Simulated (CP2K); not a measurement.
System: WS₂, space group R3m (No. 160).

Structure:
```
CELL_PARAMETERS angstrom
6.42736 0.00000 0.00000
5.65154 3.06122 0.00000
5.65154 1.43230 2.70547
ATOMIC_POSITIONS crystal
W 0.00000 0.00000 0.00000
S 0.58100 0.58100 0.58100
S 0.75030 0.75030 0.75030
```

How it was computed, with CP2K 2026.2: DFT in Gaussian orbitals with a plane-wave density, no spin polarisation; energies at scaled volumes of the given cell, shape and fractions fixed, counted from the fit's minimum, third-order Birch-Murnaghan fit. Level: PBEsol.

| setting | value |
| --- | --- |
| k mesh | 10×10×10 |
| occupations | Fermi–Dirac |
| smearing width | 0.05 eV |
| potentials | GTH PBE with UZH TZVP basis |
| density cutoff | 6123 eV |
| program settings | ngrids 4, basis sets W TZVP-MOLOPT-PBE-GTH-q14, basis sets S TZVP-MOLOPT-PBE-GTH-q6, cutoff ry 450 Ry, rel cutoff ry 60 Ry |

What does the calculation give for the energy and pressure against volume? The volume takes the values 16.68, 17.03, 17.39, 17.74, 18.10, 18.45, 18.81 Å³/atom.

A third-order Birch–Murnaghan fit gives V0 = 17.74 Å³/atom, B0 = 170 GPa and B′ = 4.3. The energy is 37.56 meV/atom at volume 16.68 Å³/atom and 30.59 meV/atom at 18.81 Å³/atom; the lowest computed point is at volume 17.74 Å³/atom (0.00 meV/atom). The pressure falls from 11.97 GPa at volume 16.68 Å³/atom to −8.72 GPa at 18.81 Å³/atom, and changes sign near 17.74 Å³/atom.

```tsv
volume (Å³/atom)	energy (meV/atom)	pressure (GPa)
16.68	37.56	11.97
17.03	16.04	7.54
17.39	3.84	3.55
17.74	0.00	-0.02
18.10	3.67	-3.24
18.45	14.10	-6.13
18.81	30.59	-8.72
```

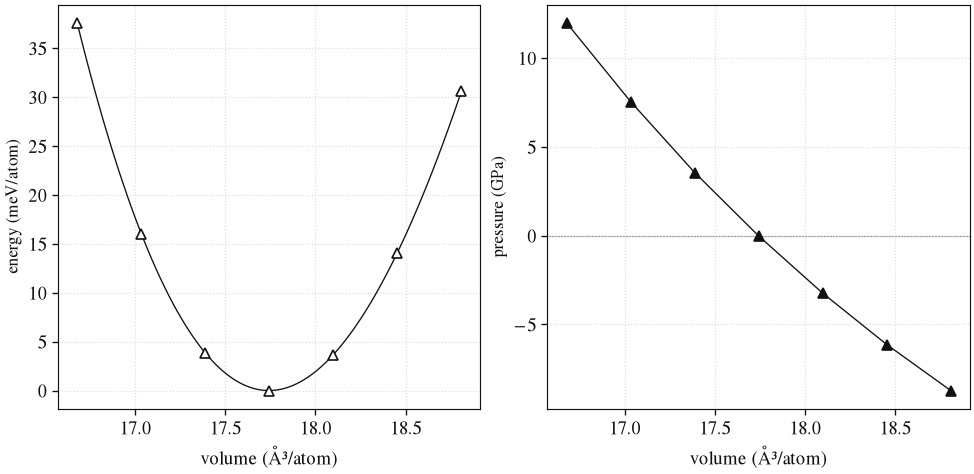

Caveats: shape and atomic fractions are frozen while scaling, which makes layered, chain and framework solids too stiff.

Timing: the PBEsol equation of state behind this (3 atoms in its input) took 9.9 min on one thread of Intel Xeon 6975P-C (Granite Rapids). The host was shared with other jobs.
